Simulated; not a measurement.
# Counting the atoms in a cell of TiPt

TiPt in the cubic space group Pm3̄m; a = 3.140 Å. This is the relaxed structure, by PBEsol.

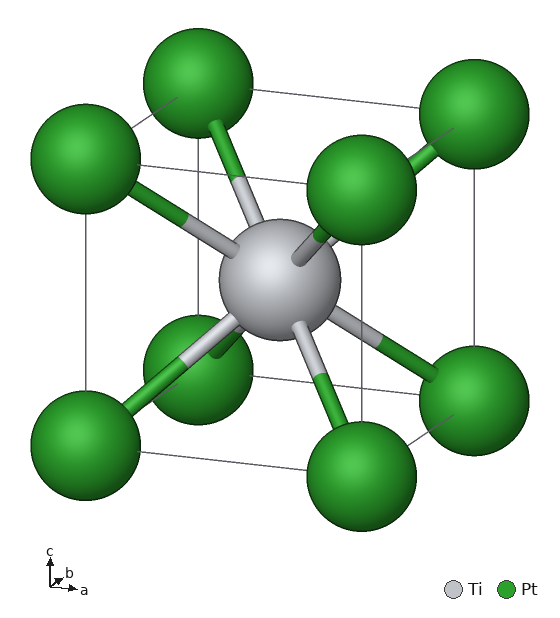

An atom on a face belongs half to this cell, one on an edge a quarter and one at a corner an eighth, since the neighbouring cells share it. That gives:

| element | place | drawn | share of each | atoms |
| --- | --- | --- | --- | --- |
| Ti | inside | 1 | 1 | 1 |
| Pt | at a corner | 8 | 1/8 | 1 |

So the cell holds 1 Ti and 1 Pt, which is one formula unit of TiPt.

Its volume is 30.95 Å³ and the atoms in it weigh 242.95 u, so the density is 242.95 × 1.6605 / 30.95 = 13.04 g/cm³.

The run (cell relaxation, PBEsol, TiPt, 2 atoms, k-mesh 14×14×14, cutoff 420 eV) took 4.3 s on 4 threads of Arm Neoverse V2, shared host.
